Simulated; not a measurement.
# Collinear magnetic orders of CuH4Cl2O2 (Eriochalcite)

Aim: find out whether CuH4Cl2O2 (Eriochalcite) carries moments, and which collinear order costs least.

Calculated with an electronic-structure code; PBEsol with U = 6 eV on Cu d; plane-wave spin-polarised DFT, collinear, default PAW files, self-consistent single point.

### Step 1. Set-up

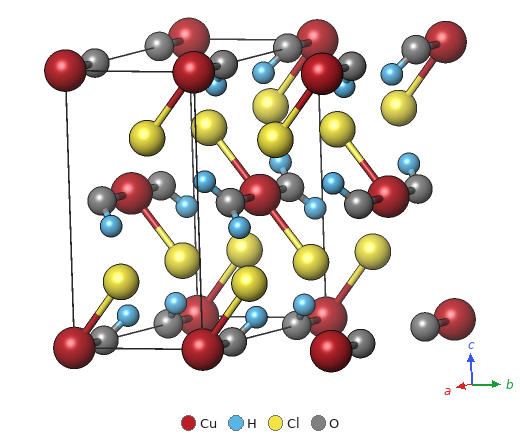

The starting structure, seen slightly off an axis (copper red, hydrogen blue, chlorine yellow, oxygen grey). 1×2×1 cells are drawn. Some periodic images of atoms are drawn too.

### Step 2. Start 1: ferro ++

The density is converged from the given moments; the state reached depends on that start.

All moments start parallel, the simplest order.

Contents of input.yaml:

```yaml
crystal:
  lattice:
    - [8.056, 0.0, 0.0]
    - [0.0, 3.728, 0.0]
    - [0.0, 0.0, 7.395]
  atoms:
    - { symbol: Cu, position: [0.0, 0.0, 0.0], spin: 1.0 }
    - { symbol: Cu, position: [0.5, 0.0, 0.5], spin: 1.0 }
    - { symbol: H, position: [0.3065, 0.1295, 0.0822] }
    - { symbol: H, position: [0.1935, 0.1295, 0.4178] }
    - { symbol: H, position: [0.1935, 0.8705, 0.5822] }
    - { symbol: H, position: [0.3065, 0.8705, 0.9178] }
    - { symbol: H, position: [0.6935, 0.8705, 0.9178] }
    - { symbol: H, position: [0.8065, 0.8705, 0.5822] }
    - { symbol: H, position: [0.8065, 0.1295, 0.4178] }
    - { symbol: H, position: [0.6935, 0.1295, 0.0822] }
    - { symbol: Cl, position: [0.0, 0.3804, 0.2402] }
    - { symbol: Cl, position: [0.5, 0.3804, 0.2598] }
    - { symbol: Cl, position: [0.5, 0.6196, 0.7402] }
    - { symbol: Cl, position: [0.0, 0.6196, 0.7598] }
    - { symbol: O, position: [0.239, 0.0, 0.0] }
    - { symbol: O, position: [0.261, 0.0, 0.5] }
    - { symbol: O, position: [0.761, 0.0, 0.0] }
    - { symbol: O, position: [0.739, 0.0, 0.5] }
magnetization:
  spin_polarized: true
kpoints:
  mp_grid: { grid: [4, 8, 4] }
hamiltonian:
  xc: pbesol
  hubbard:
    sites: [{ species: Cu, l: d, u_eff: 6.0 }]
    projectors: ortho-atomic
scf:
  occupations: { method: fermi_dirac, width: 0.05 }
checkpoint:
  write: ground.run
  compress: false
  write_wavefunctions: false
  write_every: 100000
```

On the command line:

```sh
dft run input.yaml --threads 32 --pin off --max-ram 92160MiB --backend cuda --events-out ev --progress --plain --runs-dir out --max-vram 78GiB
```

Numbers of over 12 decimals in the logs are rounded to 6 here.

The log of the run:

```text
Engine: dft, aarch64-unknown-linux-gnu
Pseudopotentials: kind: paw
Pseudopotential: Cu, paw, valence charge 19, recommended cutoff 420 eV (normal), Cu.paw
Pseudopotential: H, paw, valence charge 1, recommended cutoff 420 eV (normal), H.paw
Pseudopotential: Cl, paw, valence charge 7, recommended cutoff 420 eV (normal), Cl.paw
Pseudopotential: O, paw, valence charge 6, recommended cutoff 420 eV (normal), O.paw
Functional definition: PBEsol
  exchange = pbesol_x
  correlation = pbesol_c
concurrent solve slots: 30 of 32 are kept, ahead of what memory takes: no pass of the eigensolver takes more rounds on 30
device memory: the entry about to start is reckoned to put 16.7 GiB on a device that reports 182.5 GiB free (of which the cap on the GPU budget leaves the run 78.0 GiB)
GPU FFT provider: cuFFT
GPU libraries: cuBLAS 13.8.1, cuFFT 12.4.0, cuSOLVER 12.3.2
GPU matrix products: emulated (plane waves: as basis.precision tells), large ones in fixed point in workspaces of 1.00 GiB
Crystal: 18 atoms, lattice volume = 222.092 Å³
Basis set: ecut = 420 eV, 4331 PW (Γ)
Bands: 68, of which v1, the nominal top of the filled ones, is band 49 counted from 1 (48 counted from 0)
Symmetry: 8 space group operations
Space group: Pmna (ITA 53), of the structure as read, at distance tolerance 6.1e-5 Å
Magnetic group: BNS 53.321 (UNI 419), of the structure as read, at distance tolerance 6.1e-5 Å
k-points: 45 of 128
Non-local potential: Cu, projectors of the file, l = 0: 3, l = 1: 2, l = 2: 3, l = 3: 1
Non-local potential: H, projectors of the file, l = 0: 2, l = 1: 1
Non-local potential: Cl, projectors of the file, l = 0: 2, l = 1: 2, l = 2: 2
Non-local potential: O, projectors of the file, l = 0: 2, l = 1: 2, l = 2: 1
PAW form: soft (Blöchl's): semilocal exchange-correlation on the pseudo side does not see the compensation charge
PAW frozen core: Cu, regenerated for the run's functional, and the local potential with it (the file was generated under x = pbe(κ = 0.804, μ = 0.219515), c = pbe(β = 0.066725))
PAW frozen core: Cl, regenerated for the run's functional, and the local potential with it (the file was generated under x = pbe(κ = 0.804, μ = 0.219515), c = pbe(β = 0.066725))
PAW frozen core: O, regenerated for the run's functional, and the local potential with it (the file was generated under x = pbe(κ = 0.804, μ = 0.219515), c = pbe(β = 0.066725))
PAW one-centre angular grid: Cu, 590 points (default); XC on 64 Gauss nodes
PAW one-centre angular grid: H, 110 points (default); XC on 64 Gauss nodes
PAW one-centre angular grid: Cl, 110 points (default); XC on 64 Gauss nodes
PAW one-centre angular grid: O, 110 points (default); XC on 64 Gauss nodes
Initial density: superposition of atomic densities (chi_scale 0.1, normalization cell, long waves kept (reshape's long-wave potential 0.15 eV rms))
Starting moments: Σ|m| = 2 μB on 2 of 18 sites
Initial wavefunctions: pseudopotential atomic-orbital guess
GPU buffer pool allocated for 67500 grid points (all kernels)
GPU transforms: local potential and band sums: pruned to the plane-wave sphere, on 54×25×50
Functional: x = pbesol(κ = 0.804, μ = 0.123457), c = pbesol(β = 0.046)
SCF iter   1: F=—  HF=-19804.391004 eV  |F-HF|=—  |Δ(HF+E_count)|=         —  Δρ=1.18e-1 (↑3.98e-2 ↓1.18e-1)  dr2=5.18e1  dr2_m=4.26e0  M=0.208 μB ∫|m|=0.232 μB  β_m=0.30  ethr=3.10e-3  ⟨swp⟩=6.2  Hψ=26851  notcnv=0  defer=334
preconditioner: auto → Kerker (q_TF=auto, 2.381 Å⁻¹)  [metal: Δε(μ)=0.002 eV  Ē_g=16.609 eV  σ=0.050 eV  W_gap=0.01  n_scr=48 (ndim 8)  ℏωp=22.6 eV  f_vac=0.031  D(μ)=18.03/eV (n_scr^D=208)]
spin=Collinear: Kerker preconditioning applied to the charge; magnetization (m = ρ↑ − ρ↓) channel mixes plain (no charge-response kernel on spin).
SCF iter   2: F=—  HF=-19794.686889 eV  |F-HF|=—  |Δ(HF+E_count)|=    9.70e0  Δρ=5.60e-2 (↑2.28e-2 ↓5.60e-2)  dr2=1.54e1  dr2_m=1.66e0  M=0.636 μB ∫|m|=0.658 μB  β_m=0.30  ethr=3.10e-3  ⟨swp⟩=3.0  Hψ=13863  notcnv=0  defer=1003
SCF iter   3: F=—  HF=-19791.896894 eV  |F-HF|=—  |Δ(HF+E_count)|=    2.79e0  Δρ=2.20e-2 (↑2.20e-2 ↓1.98e-2)  dr2=3.45e0  dr2_m=2.40e-1  M=1.544 μB ∫|m|=1.584 μB  β_m=0.30  ethr=3.10e-3  ⟨swp⟩=3.0  Hψ=10745  notcnv=0  defer=1012
SCF iter   4: F=—  HF=-19791.882512 eV  |F-HF|=—  |Δ(HF+E_count)|=   1.44e-2  Δρ=1.64e-2 (↑8.77e-3 ↓1.64e-2)  dr2=2.02e0  dr2_m=1.27e-1  M=1.740 μB ∫|m|=1.783 μB  β_m=0.30  ethr=3.10e-3  ⟨swp⟩=2.0  Hψ=12210  notcnv=0  defer=1026
SCF iter   5: F=—  HF=-19792.131786 eV  |F-HF|=—  |Δ(HF+E_count)|=   2.49e-1  Δρ=3.15e-2 (↑1.21e-2 ↓3.15e-2)  dr2=2.56e0  dr2_m=3.51e-1  M=1.998 μB ∫|m|=2.075 μB  β_m=1.00  ethr=2.06e-3  ⟨swp⟩=4.2  Hψ=11748  notcnv=0  defer=1026
SCF iter   6: F=—  HF=-19792.209058 eV  |F-HF|=—  |Δ(HF+E_count)|=   7.73e-2  Δρ=1.65e-2 (↑1.33e-2 ↓1.65e-2)  dr2=1.55e0  dr2_m=6.47e-3  M=2.000 μB ∫|m|=2.122 μB  β_m=1.00  ethr=2.06e-3  ⟨swp⟩=1.8  Hψ=7384  notcnv=0  defer=1044
SCF iter   7: F=—  HF=-19792.102002 eV  |F-HF|=—  |Δ(HF+E_count)|=   1.07e-1  Δρ=1.11e-2 (↑3.13e-3 ↓1.11e-2)  dr2=2.51e-1  dr2_m=4.82e-2  M=2.000 μB ∫|m|=2.117 μB  β_m=0.30  ethr=1.58e-3  ⟨swp⟩=2.7  Hψ=8392  notcnv=0  defer=1054
Mixer restart at iter 7: flushing history
spin-set hold released at iteration 7 (site moments contracting): the magnetisation degrees of freedom join the quasi-Newton model from the next iteration; the mixer history was flushed
SCF iter   8: F=—  HF=-19792.181740 eV  |F-HF|=—  |Δ(HF+E_count)|=   7.97e-2  Δρ=1.88e-3 (↑1.80e-3 ↓1.88e-3)  dr2=4.05e-2  dr2_m=1.35e-3  M=2.000 μB ∫|m|=2.130 μB  β_m=0.41  ethr=2.56e-4  ⟨swp⟩=2.0  Hψ=10073  notcnv=0  defer=1054
SCF iter   9: F=—  HF=-19792.274906 eV  |F-HF|=—  |Δ(HF+E_count)|=   9.32e-2  Δρ=1.57e-3 (↑1.57e-3 ↓1.49e-3)  dr2=2.60e-2  dr2_m=1.01e-3  M=2.000 μB ∫|m|=2.136 μB  β_m=0.47  ethr=4.13e-5  ⟨swp⟩=2.0  Hψ=8072  notcnv=0  defer=1054
SCF iter  10: F=—  HF=-19792.369971 eV  |F-HF|=—  |Δ(HF+E_count)|=   9.51e-2  Δρ=4.34e-3 (↑7.14e-4 ↓4.34e-3)  dr2=4.61e-2  dr2_m=8.65e-3  M=2.000 μB ∫|m|=2.144 μB  β_m=0.81  ethr=2.65e-5  ⟨swp⟩=2.1  Hψ=8517  notcnv=0  defer=1054
SCF iter  11: F=—  HF=-19792.389500 eV  |F-HF|=—  |Δ(HF+E_count)|=   1.95e-2  Δρ=6.16e-4 (↑5.65e-4 ↓6.16e-4)  dr2=3.60e-3  dr2_m=2.52e-5  M=2.000 μB ∫|m|=2.141 μB  β_m=0.79  ethr=2.65e-5  ⟨swp⟩=2.2  Hψ=11317  notcnv=0  defer=1058
SCF iter  12: F=—  HF=-19792.389346 eV  |F-HF|=—  |Δ(HF+E_count)|=   1.54e-4  Δρ=3.87e-4 (↑2.18e-4 ↓3.87e-4)  dr2=5.51e-4  dr2_m=5.25e-5  M=2.000 μB ∫|m|=2.140 μB  β_m=0.89  ethr=3.67e-6  ⟨swp⟩=2.0  Hψ=8193  notcnv=0  defer=1058
SCF iter  13: F=—  HF=-19792.389889 eV  |F-HF|=—  |Δ(HF+E_count)|=   5.43e-4  Δρ=4.34e-4 (↑1.21e-4 ↓4.34e-4)  dr2=5.51e-4  dr2_m=6.49e-5  M=2.000 μB ∫|m|=2.139 μB  β_m=0.95  ethr=5.62e-7  ⟨swp⟩=2.0  Hψ=8292  notcnv=0  defer=1058
SCF iter  14: F=—  HF=-19792.390006 eV  |F-HF|=—  |Δ(HF+E_count)|=   1.17e-4  Δρ=4.85e-5 (↑4.54e-5 ↓4.85e-5)  dr2=6.46e-5  dr2_m=2.03e-7  M=2.000 μB ∫|m|=2.140 μB  β_m=0.97  ethr=5.62e-7  ⟨swp⟩=2.0  Hψ=7393  notcnv=0  defer=1058
SCF iter  15: F=—  HF=-19792.389983 eV  |F-HF|=—  |Δ(HF+E_count)|=   2.29e-5  Δρ=3.45e-5 (↑1.98e-5 ↓3.45e-5)  dr2=1.07e-5  dr2_m=3.27e-7  M=2.000 μB ∫|m|=2.140 μB  β_m=0.99  ethr=6.59e-8  ⟨swp⟩=2.0  Hψ=8047  notcnv=0  defer=1058
SCF iter  16: F=—  HF=-19792.389985 eV  |F-HF|=—  |Δ(HF+E_count)|=   2.41e-6  Δρ=2.05e-5 (↑6.77e-6 ↓2.05e-5)  dr2=1.88e-6  dr2_m=1.27e-7  M=2.000 μB ∫|m|=2.140 μB  β_m=0.99  ethr=1.09e-8  ⟨swp⟩=2.1  Hψ=7734  notcnv=0  defer=1058
SCF iter  17: F=-19792.389986 eV  HF=-19792.389986 eV  |F-HF|=6.52e-9  |Δ(HF+E_count)|=   9.24e-8  Δρ=2.53e-6 (↑1.93e-6 ↓2.53e-6)  dr2=6.03e-8  dr2_m=1.50e-9  M=2.000 μB ∫|m|=2.140 μB  ethr=1.02e-10  ⟨swp⟩=2.0  Hψ=17292  notcnv=0
SCF 1 converged in 17 iterations: F = -19792.389986 eV  dr2 = 6.03e-8
  greatest PAW one-centre occupation: 1.000 electrons in one spin orbital (limit 2), on the Cu atom at site 1 (counted from 0), in its partial waves of l = 0
SCF converged after 17 iterations
Magnetization: 2.0000 μB (50.0000 up, 48.0000 down)
Absolute magnetization: 2.1123 μB (∫|ρ↑−ρ↓|, with the PAW one-centre terms)
Spin contamination: 0.0021 ħ² per cell (⟨S²⟩ above its minimum at these occupations)
Per-site moments (μB) at R_I (Å): [(0.636083, 0.794221), (0.636083, 0.794221), (0.00131477, 0.390956), (0.00131477, 0.390956), (0.00131477, 0.390956), (0.00131477, 0.390956), (0.00131477, 0.390956), (0.00131477, 0.390956), (0.00131477, 0.390956), (0.00131477, 0.390956), (0.087661, 0.925118), (0.087661, 0.925118), (0.087661, 0.925118), (0.087661, 0.925118), (0.023128, 0.390956), (0.023128, 0.390956), (0.023128, 0.390956), (0.023128, 0.390956)]
Free energy (F): -19792.389986 eV
Harris-Foulkes:  -19792.389986 eV  (|F-HF|=6.52e-9)
Internal energy: -19792.389985 eV  (E = F + TS)
E sigma→0 (E₀):  -19792.389985 eV
Entropy (-TS):   -0.000000 eV (-0.000 meV/atom)
Fermi energy:    2.429742 eV
--- Per-component energies (eV) ---
  E_band       = -1603.320974
  E_kinetic    = 2048.912346
  E_local      = -16918.306214  (includes V_loc(G=0)·N_el)
  E_nonlocal   = 1110.038734
  E_hartree    = 7206.545923
  E_xc         = -954.801889
  E_vxc        = -1169.819482  (∫ρ·V_xc dr)
  E_hubbard    = 1.674301  (on-site DFT+U / exact-exchange correction)
  E_vhub       = -52.870427  (the Hubbard potential's part of the band-sum identity)
  E_paw        = -6435.235076  (= ΣΔE_a)
  E_vpaw       = -1034.388132  (= ΣTr[D̂ρ^β])
  E_aug_tail   = 0.001647  (compensation charges beyond the density's cutoff)
  E_ewald      = -5852.087042
  E_core_change = 0.867284  (= ΣΔE_core)
  E_smearing   = -0.000000  (= −TS)
  E_closure    = -0.000000  (closes the sum)
  Σ components = -19792.389986   (vs F -19792.389986, Δ=0.00e0)
Occupation matrices written to <dir>
```

It took 2.7 s on 1 × NVIDIA GB200 with 32 threads of Arm Neoverse V2, shared host; peak memory 1.2 GiB.

Reading the cycles: dr2 is the Hartree energy of the density residual (eV), the measure of convergence; HF is the Harris–Foulkes estimate of the energy, which meets the free energy F at convergence.

Site moment by atom:

```
atom  site moment (μB)
 Cu1             0.636
 Cu2             0.636
  H3             0.001
  H4             0.001
  H5             0.001
  H6             0.001
  H7             0.001
  H8             0.001
  H9             0.001
 H10             0.001
Cl11             0.088
Cl12             0.088
Cl13             0.088
Cl14             0.088
 O15             0.023
 O16             0.023
 O17             0.023
 O18             0.023
```

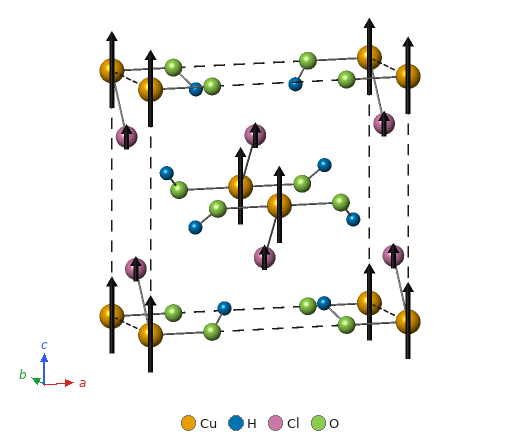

Site moment as arrows, the longest 0.636 μB. Up and down stand for the sign. Arrows give size and sign along the axis of quantisation, drawn up and down the page. Each arrow also spans its atom, so small moments look longer than they are. Some periodic images of atoms are drawn too.

The run ends ferromagnetic, with moments up to 0.636 μB.

[end of part 1 of 4]

[Logs and program files are shortened in this print: banners, set-up blocks, solver, clock and traceback lines can be left out without a mark of their own.]

[Logs are printed without paths, hosts, clocks, repeated set-up lines and the standing remarks that a program may print on its own settings, such as how far it seeks lower states.]

[Hosts, paths, dates, database ids (printed as entryN), source tags and the programs' standing remarks are cut or masked in the printed files.]

[Where a cell is said to come from a database of computed structures, the database is the Materials Project.]
